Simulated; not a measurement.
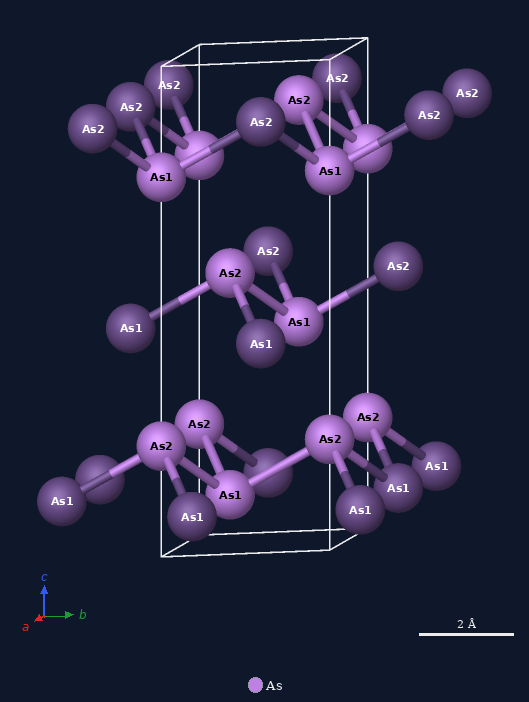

The input geometry (ball-and-stick view of the cell 3 times as large as that of the calculation, set on its symmetry axes, seen slightly off an axis; neighbours outside the cell are drawn fainter; atoms are numbered from 1 in the order of the input). An atom can appear more than once, as a periodic image.

## As: single-point calculation

System: As (2 atoms in the cell).
Method: DFT, PBEsol, all-electron LAPW, no spin polarisation.

The structure derives from an entry of the Crystallography Open Database. Some settings of this run were made unusual or wrong on purpose. Figures and captions count atoms from 1; the log counts them from 0 in places.

Input
```yaml
crystal:
  lattice:
    - [1.8807968987, 1.0858785957, 3.5140619945]
    - [-1.8807968987, 1.0858785957, 3.5140619945]
    - [0.0, -2.1717571915, 3.5140619945]
  atoms:
    - { symbol: As, position: [0.774, 0.774, 0.774] }
    - { symbol: As, position: [0.226, 0.226, 0.226] }
kpoints:
  mp_grid: { grid: [10, 10, 10] }
scf:
  occupations: { method: fermi_dirac, width: 2.0 }
  max_iter: 50
hamiltonian:
  xc: pbesol
  pseudopotentials: { kind: all_electron, lapw: { basis_error: 0.001 } }
output:
  forces: true
  stress: true
  eigenvalues: true
  populations: true
```

Launch command:
```bash
dft run input.yaml --threads 1 --pin off --max-ram 2048MiB --backend cpu --events-out ev --progress --plain --runs-dir out
```

The program's output
```
As: projections on atomic orbitals take those of the free atom 1s2 2s2 2p6 3s2 3p6 3d10 4s2 4p3, of charge +0.00 (hamiltonian.pseudopotentials.projection_atoms)
LAPW: plane waves up to 8.737 Å⁻¹, error target 1.0e-3 eV per atom; small_component_spin mean_spin; As in spheres of 1.253 Å, 23 of its electrons in bands, Dirac shells [] (how accurate: hamiltonian.pseudopotentials.lapw.basis_error, Limitations)
band count auto-derived: 53 (N_el = 46.0; filled up to band 23; 28 by the electrons, moments and atoms)
Engine: dft, aarch64-unknown-linux-gnu
Pseudopotentials: kind: all_electron
Pseudopotential: As, LAPW, valence charge 23, lapw/all_electron/scalar/gaussian/As, Koelling and Harmon's equation, gaussian nucleus
Functional definition: PBEsol
  exchange = pbesol_x
  correlation = pbesol_c
Crystal: 2 atoms, lattice volume = 43.061 Å³
Basis set: ecut = 290.8050569557549 eV, 477 PW (Γ), exchange–correlation at level 2
Bands: 53, of which v1, the nominal top of the filled ones, is band 23 counted from 1 (22 counted from 0)
Symmetry: 12 space group operations
Space group: R-3m (ITA 166), of the structure as read, at distance tolerance 3.5e-5 Å
k-points: 116 of 1000
Non-local potential: As, projectors of the file, none
Initial density: superposition of atomic densities (chi_scale 0.1, normalization cell)
Initial wavefunctions: plane waves of lowest kinetic energy (no species holds an atomic orbital)
Functional: x = pbesol(κ = 0.804, μ = 0.12345679012345678), c = pbesol(β = 0.046)
iter 1 solved again at ethr=7.70e-5 eV; its pass at ethr=1.00e-1 eV (dr2=3.54e-2 eV) is discarded
SCF iter   1: F=—  HF=-122967.569359 eV  |F-HF|=—  |Δ(HF+E_count)|=         —  Δρ=1.09e-2  dr2=3.55e-2  ethr=7.70e-5  ⟨swp⟩=3.1  Hψ=38776  notcnv=0
preconditioner: auto → LDOS  [metal: Δε(μ)=0.011 eV  Ē_g=27.935 eV  σ=2.000 eV  W_gap=0.00  n_scr=14 (ndim 8)  ℏωp=17.9 eV  f_vac=0.018  D(μ)=0.96/eV (n_scr^D=2)  β→1.0]
iter 2 solved again at ethr=2.39e-6 eV; its pass at ethr=7.70e-5 eV (dr2=1.10e-3 eV) is discarded
SCF iter   2: F=—  HF=-122967.562633 eV  |F-HF|=—  |Δ(HF+E_count)|=   6.73e-3  Δρ=1.71e-3  dr2=1.10e-3  ethr=2.39e-6  ⟨swp⟩=2.0  Hψ=26135  notcnv=0
SCF iter   3: F=—  HF=-122967.562213 eV  |F-HF|=—  |Δ(HF+E_count)|=   4.20e-4  Δρ=5.17e-4  dr2=1.29e-4  ethr=2.39e-6  ⟨swp⟩=3.0  Hψ=15074  notcnv=0
SCF iter   4: F=—  HF=-122967.560655 eV  |F-HF|=—  |Δ(HF+E_count)|=   1.56e-3  Δρ=3.41e-4  dr2=6.63e-5  ethr=2.81e-7  ⟨swp⟩=2.0  Hψ=14587  notcnv=0
SCF iter   5: F=—  HF=-122967.560448 eV  |F-HF|=—  |Δ(HF+E_count)|=   2.06e-4  Δρ=4.21e-5  dr2=6.83e-7  ethr=1.44e-7  ⟨swp⟩=2.6  Hψ=14691  notcnv=0
SCF iter   6: F=—  HF=-122967.560434 eV  |F-HF|=—  |Δ(HF+E_count)|=   1.40e-5  Δρ=1.26e-5  dr2=6.36e-8  ethr=1.48e-9  ⟨swp⟩=2.8  Hψ=14869  notcnv=0
SCF iter   7: F=-122967.560434 eV  HF=-122967.560434 eV  |F-HF|=1.27e-9  |Δ(HF+E_count)|=   1.70e-7  Δρ=1.68e-6  dr2=8.52e-10  ethr=1.38e-10  ⟨swp⟩=2.1  Hψ=14598  notcnv=0
SCF 1 converged in 7 iterations: F = -122967.560434 eV  dr2 = 8.52e-10
SCF converged after 7 iterations
Free energy (F): -122967.560434 eV
Harris-Foulkes:  -122967.560434 eV  (|F-HF|=1.27e-9)
Internal energy: -122954.983848 eV  (E = F + TS)
E sigma→0 (E₀):  -122961.272141 eV
Entropy (-TS):   -12.576586 eV (-6288.293 meV/atom)
Fermi energy:    10.869576 eV
--- Per-component energies (eV) ---
  E_band       = -2556.707373
  E_kinetic    = 125700.750947
  E_xc         = -4475.659556
  E_electrostatic = -244180.075239  (all electrons and nuclei)
  E_smearing   = -12.576586  (= −TS)
  E_closure    = 0.000000  (closes the sum)
  E_atoms      = -122951.449291  (free atoms, spherical and without spin; not in F)
  Σ components = -122967.560434   (vs F -122967.560434, Δ=0.00e0)
  Basis errors (estimates in eV, not in F): energy 4.1e-4 per atom: plane waves 3.8e-4 (2.2e-4 summed), levels above the bands 3.0e-8, relativity 7.5e-9, radial functions 2.7e-5, core shells 1.5e-10; eigenvalues (radial functions only) 1.1e-4; not estimated: angular momenta, meshes, grids; target (lapw.basis_error) 1.0e-3; muffin-tin radii As 1.253 Å
--- Forces (eV/Å), atoms counted from 1 ---
  atom   1  As    -0.00000000     0.00000000    -1.64027203
  atom   2  As     0.00000000    -0.00000000     1.64027203
  max |Σ_I F_I| component: 5.78e-19 eV/Å
--- Stress (GPa, compression-positive) ---
       19.226246       0.000000      -0.000000
        0.000000      19.226246       0.000000
       -0.000000       0.000000      15.399587
  P = ⅓ Tr σ = 17.9507 GPa (179.507 kbar)
--- Band table (eV; the first three rows and the last of 116) ---
  k-point 0: bands = ["-174.2048", "-174.2043", "-117.7705", "-117.7705", "-117.7678", "-117.7678", "-117.7642", "-117.7625", "-25.0998", "-25.0998", "-25.0464", "-25.0464", "-25.0322", "-24.9831", "-24.9783", "-24.9783", "-24.9401", "-24.9401", "-3.8560", "5.3584", "8.6993", "9.1890", "9.1890", "12.8468", "14.1345", "14.1345", "18.0957", "18.0957", "18.5425", "20.0257", "20.0545", "20.0545", "20.1929", "34.2226", "34.3837", "34.3837", "34.6563", "34.9041", "34.9041", "39.6893", "39.6893", "40.3878", "40.7752", "40.7752", "42.6663", "43.7344", "43.7344", "44.3677", "44.3677", "47.0818", "47.4025", "48.6843", "49.1815"]
  k-point 1: bands = ["-174.2048", "-174.2043", "-117.7705", "-117.7704", "-117.7679", "-117.7678", "-117.7641", "-117.7625", "-25.0986", "-25.0968", "-25.0457", "-25.0444", "-25.0310", "-24.9847", "-24.9800", "-24.9789", "-24.9430", "-24.9413", "-3.7219", "4.8991", "8.7289", "9.0868", "9.1335", "13.0979", "13.8663", "14.0357", "17.2380", "17.9193", "17.9641", "20.7833", "20.9506", "21.1256", "21.7117", "31.2303", "34.1314", "34.2461", "34.5658", "35.2202", "36.9217", "37.4528", "38.1347", "40.0561", "41.4396", "41.4863", "42.5480", "43.6237", "44.5123", "45.5877", "46.1067", "46.7269", "47.5691", "48.2389", "48.6131"]
  k-point 2: bands = ["-174.2048", "-174.2043", "-117.7705", "-117.7703", "-117.7681", "-117.7677", "-117.7639", "-117.7626", "-25.0952", "-25.0882", "-25.0439", "-25.0388", "-25.0269", "-24.9902", "-24.9846", "-24.9798", "-24.9508", "-24.9446", "-3.3228", "3.7661", "8.5012", "8.8492", "9.4608", "12.7708", "13.5169", "13.6566", "16.9436", "17.6366", "18.4120", "22.4734", "22.8020", "23.0150", "24.3855", "28.2326", "32.3682", "32.5697", "34.6794", "35.3045", "36.0172", "36.7332", "38.7643", "39.8493", "40.6048", "40.8237", "42.3807", "43.9237", "44.1867", "44.8672", "45.2939", "45.9988", "47.0533", "48.5509", "48.7033"]
  k-point 115: bands = ["-174.2048", "-174.2043", "-117.7704", "-117.7704", "-117.7678", "-117.7678", "-117.7641", "-117.7626", "-25.0874", "-25.0874", "-25.0422", "-25.0422", "-25.0279", "-24.9865", "-24.9812", "-24.9812", "-24.9535", "-24.9535", "-2.5709", "1.1883", "9.4398", "9.4398", "10.5868", "11.9967", "11.9967", "12.9899", "19.1743", "21.7531", "21.7531", "22.8913", "23.2547", "23.2547", "27.6000", "28.5342", "28.5342", "28.7226", "28.8399", "28.8399", "29.5205", "32.7857", "41.2245", "41.2245", "41.6293", "41.6293", "41.7499", "44.3282", "45.3824", "45.3824", "45.6429", "45.6429", "46.0980", "47.3164", "52.9147"]
--- Löwdin populations: 2 sites ---
  site symbol       q [e]
     0     As     32.8600
     1     As     32.8600
  spilling = 0.004243 (of n_electrons = 66.000000)
```

File populations.tsv
```
# site	symbol	l	j	q
# orbitals = lowdin
# n_electrons = 66.000000
# spilling = 0.004243
# projection_atom_As: 1s2 2s2 2p6 3s2 3p6 3d10 4s2 4p3
0	As	0_1S	-	1.999997
0	As	0_2S	-	1.999849
0	As	0_3S	-	1.996714
0	As	0_4S	-	1.758403
0	As	1_2P	-	5.999995
0	As	1_3P	-	5.998911
0	As	1_4P	-	3.107236
0	As	2_3D	-	9.998888
1	As	0_1S	-	1.999997
1	As	0_2S	-	1.999849
1	As	0_3S	-	1.996714
1	As	0_4S	-	1.758403
1	As	1_2P	-	5.999995
1	As	1_3P	-	5.998911
1	As	1_4P	-	3.107236
1	As	2_3D	-	9.998888
```

Outcome

```tsv
quantity	value
outcome	converged
space group (tolerance 0.01 Å)	R-3m (166)
electrons in bands (core shells apart)	46
free energy	−122967.5604 eV
Fermi energy	10.870 eV
pressure	17.95 GPa
largest force (length of the vector)	1.640 eV/Å
hardware	1 thread of Arm Neoverse V1, 112 GiB of memory available, shared host
wall time	66 s
peak memory	0.56 GiB
```

A setting was made wrong on purpose: a smearing of electronvolts (`scf.occupations`). So wide a smearing fills empty bands and washes out gaps and moments. The run converged all the same; its numbers are those of the faulty input and shouldn't be used.
